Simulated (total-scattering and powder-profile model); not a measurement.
# Peak widths in the powder pattern of LiTiP₂O₇: size and strain

LiTiP₂O₇, triclinic, space group P1̄ (No. 2); a = 6.401 Å, b = 6.522 Å, c = 6.836 Å, α = 82.8°, β = 66.8° and γ = 80.4° (computed by DFT). The lines were simulated for Cu Kα₁ and Kα₂ radiation with everything equal but the crystallites: large ones, ones of 20 nm and 5 nm, and ones with a microstrain of 0.4 %. The left panel shows the shape that the simulation gives one line, without its neighbours; the right one shows the widths of all lines. All widths are those of the Kα₁ line alone; the Kα₂ line beside it widens the peak that is measured.

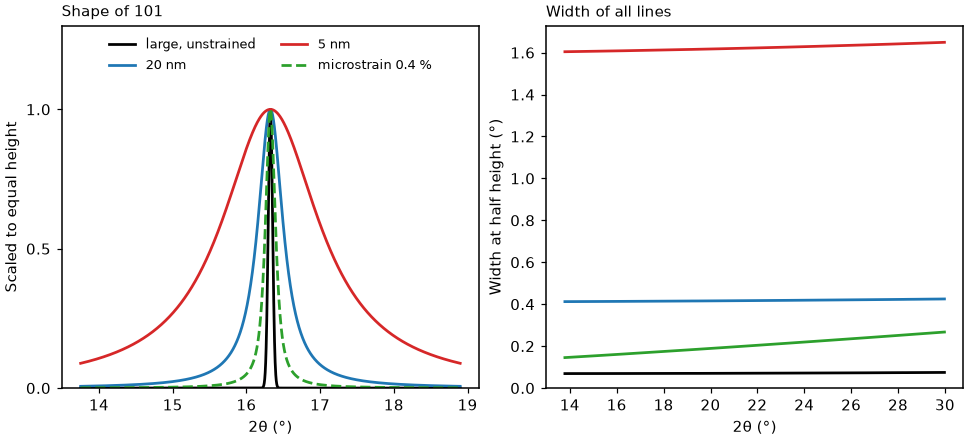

(101) at 16.3° is 0.069° wide for large, unstrained crystallites, which is the instrument's share, and 1.609° for crystallites of 5 nm. Scherrer's formula D = 0.9λ/(β cos θ), with the difference of 1.540° as β, gives 5.2 nm, close to the 5 nm put in. Microstrain, a spread of the lattice constants, broadens lines by 4ε tan θ and so acts most at high angles (0.145° to 0.267° wide over this range at 0.4 %), while the size broadens them by 1/cos θ, nearly evenly at low angles. That difference tells the two apart. The structure is taken as given: this run doesn't tell whether it is the form that the compound takes at room conditions.
